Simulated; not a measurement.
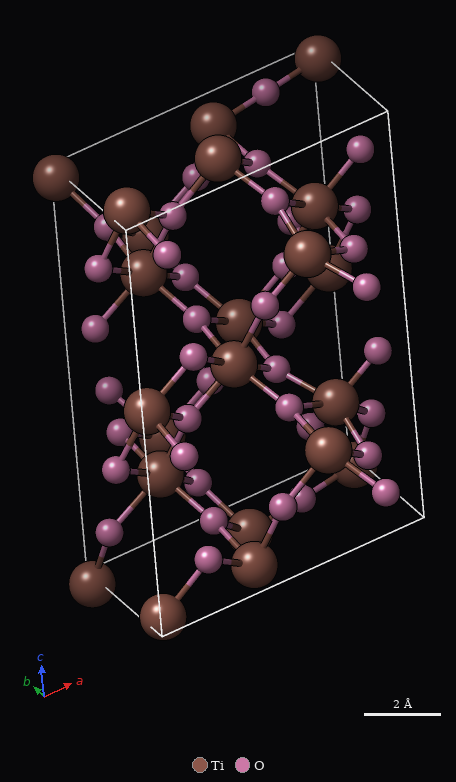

**Figure 1.** The structure (ball-and-stick view of the cell of the calculation, seen slightly off an axis). An atom can appear more than once, as a periodic image.

# Ti₁₆O₃₁: single-point calculation (part 1 of 4)

Ti₁₆O₃₁ (defect cell, 47 atoms in the cell), computed with DFT PBE, scalar-relativistic, plane waves, PAW, spin-polarised.

The structure derives from a Materials Project entry.

## The input
```yaml
crystal:
  lattice:
    - [2.633531, -5.41331, -4.796637]
    - [2.633531, 5.41331, -4.796637]
    - [10.824136, 0.0, 0.0]
  atoms:
    - { symbol: Ti, position: [0.6865527144, 0.0618148577, 0.247255205] }
    - { symbol: Ti, position: [0.1901524728, 0.5626163104, 0.2525580317] }
    - { symbol: Ti, position: [0.4376128348, 0.3309526471, 0.4883943834] }
    - { symbol: Ti, position: [0.9374763404, 0.8068956205, 0.5006210918] }
    - { symbol: Ti, position: [0.1947869629, 0.5637964145, 0.7461393897] }
    - { symbol: Ti, position: [0.6824637579, 0.0937439091, 0.726388949] }
    - { symbol: Ti, position: [0.9704214974, 0.8204184719, 0.0050390227], spin: 0.2 }
    - { symbol: Ti, position: [0.4393986872, 0.3040523318, -0.0015032952] }
    - { symbol: Ti, position: [0.8186678883, 0.4119194251, 0.2700900765], spin: 0.2 }
    - { symbol: Ti, position: [0.306326729, 0.9419085387, 0.2502229102] }
    - { symbol: Ti, position: [0.563634559, 0.6988186305, 0.4957289094] }
    - { symbol: Ti, position: [0.0633986439, 0.1747174724, 0.5079973001] }
    - { symbol: Ti, position: [0.310946134, 0.9430805227, 0.743660911] }
    - { symbol: Ti, position: [0.8145454145, 0.4439502425, 0.7491364909] }
    - { symbol: Ti, position: [0.0618797794, 0.2018104367, -0.0021413099] }
    - { symbol: Ti, position: [0.5307940636, 0.6858619873, -0.0089715643], spin: 0.2 }
    - { symbol: O, position: [0.2230758419, 0.1091917527, 0.1066982527] }
    - { symbol: O, position: [0.4795097318, 0.8568351439, 0.3499131077] }
    - { symbol: O, position: [0.9720246028, 0.3398521792, 0.3635578638] }
    - { symbol: O, position: [0.2342395427, 0.108390443, 0.6022665524] }
    - { symbol: O, position: [0.7304237451, 0.6042196392, 0.6006847043] }
    - { symbol: O, position: [0.9799127119, 0.3641631534, 0.8527598906] }
    - { symbol: O, position: [0.4979303673, 0.8726058386, 0.8432564552] }
    - { symbol: O, position: [0.7705689105, 0.9015274703, 0.3958027107] }
    - { symbol: O, position: [0.2668418287, 0.3974631719, 0.3940372309] }
    - { symbol: O, position: [0.5291842036, 0.1659086911, 0.6327988449] }
    - { symbol: O, position: [0.0216752557, 0.6488652141, 0.6463473868] }
    - { symbol: O, position: [0.2782216436, 0.3965510009, 0.8896094776] }
    - { symbol: O, position: [0.750883325, 0.7545888686, 0.9969460649], spin: 0.2 }
    - { symbol: O, position: [0.0026704863, 0.6331275243, 0.1530187704], spin: 0.2 }
    - { symbol: O, position: [0.5212438094, 0.1416789983, 0.1436598447] }
    - { symbol: O, position: [0.6426020561, 0.5306237707, 0.3838098744] }
    - { symbol: O, position: [0.1459387305, 0.0182236724, 0.3980401422] }
    - { symbol: O, position: [0.40183409, 0.7789912017, 0.6402003843] }
    - { symbol: O, position: [0.9010331807, 0.2756865045, 0.645670032] }
    - { symbol: O, position: [0.1532440763, 0.0345883448, 0.8894958561] }
    - { symbol: O, position: [0.6366439, 0.5187174283, 0.8934896368] }
    - { symbol: O, position: [0.8883203075, 0.2869550236, 0.139386202] }
    - { symbol: O, position: [0.3789420425, 0.7701661297, 0.1431287214] }
    - { symbol: O, position: [0.8647487631, 0.9870404287, 0.1030490518] }
    - { symbol: O, position: [0.3478447886, 0.4714379801, 0.1067060993] }
    - { symbol: O, position: [0.5999974949, 0.2300518592, 0.3506913866] }
    - { symbol: O, position: [0.0992122905, 0.7268400507, 0.3560367267] }
    - { symbol: O, position: [0.3551639268, 0.4875092528, 0.5983033868] }
    - { symbol: O, position: [0.8584894408, 0.9750512128, 0.6125757918] }
    - { symbol: O, position: [0.1223551749, 0.7355181678, 0.8532689779] }
    - { symbol: O, position: [0.6128737313, 0.2187401077, 0.8570843245] }
magnetization:
  spin_polarized: true
basis:
  ecutwfc: 420
  fft_grid_basis: typed
kpoints:
  mp_grid: { grid: [2, 2, 1] }
hamiltonian:
  xc: pbe
  pseudopotentials: { kind: paw }
scf:
  occupations: { method: gaussian, width: 0.05 }
output:
  forces: true
  stress: false
  eigenvalues: true
  bader: true
  write_density: true
  volumetric_format: npy
  populations: true
```

Launch command:
```bash
dft run input.yaml --threads 4 --pin off --max-ram 10240MiB --backend cpu --events-out ev --progress --plain --runs-dir out
```

## Output
```
Engine: dft, aarch64-unknown-linux-gnu
Pseudopotentials: kind: paw
Pseudopotential: Ti, paw, valence charge 12, recommended cutoff 420 eV (normal), Ti.paw
Pseudopotential: O, paw, valence charge 6, recommended cutoff 420 eV (normal), O.paw
Functional definition: PBE
  parameter kappa = 0.804
  parameter beta = 0.06672455060314922
  exchange = pbe_x(kappa = kappa, mu = beta*pi^2/3)
  correlation = pbe_c(beta = beta)
Crystal: 47 atoms, lattice volume = 562.112 Å³
Basis set: ecut = 420 eV, 10985 PW (Γ), exchange–correlation on 108×108×150 points (8 copies of the dense FFT grid, shifted against one another)
Bands: 237, of which v1, the nominal top of the filled ones, is band 189 counted from 1 (188 counted from 0)
Symmetry: 1 space group operations
Space group: P1 (ITA 1), of the structure as read, at distance tolerance 8.3e-5 Å
Magnetic group: BNS 1.1 (UNI 1), of the structure as read, at distance tolerance 8.3e-5 Å
k-points: 4
Non-local potential: Ti, projectors of the file, l = 0: 3, l = 1: 2, l = 2: 3, l = 3: 1
Non-local potential: O, projectors of the file, l = 0: 2, l = 1: 2, l = 2: 1
PAW form: soft (Blöchl's): semilocal exchange-correlation on the pseudo side does not see the compensation charge
PAW one-centre angular grid: Ti, 590 points (default); XC on 64 Gauss nodes
PAW one-centre angular grid: O, 110 points (default); XC on 64 Gauss nodes
Initial density: superposition of atomic densities (chi_scale 0.1, normalization cell, long waves kept (reshape's long-wave potential 0.05 eV rms))
Starting moments: Σ|m| = 1 μB on 5 of 47 sites
Initial wavefunctions: pseudopotential atomic-orbital guess
Functional: x = pbe(κ = 0.804, μ = 0.2195149727645171), c = pbe(β = 0.06672455060314922)
```

Timing: the run behind this (47 atoms in its input) took 4.3 min of wall time on 4 threads of Arm Neoverse V1, with a peak memory of 2.9 GiB. The host was shared, so the time is rough. The program was a development build.
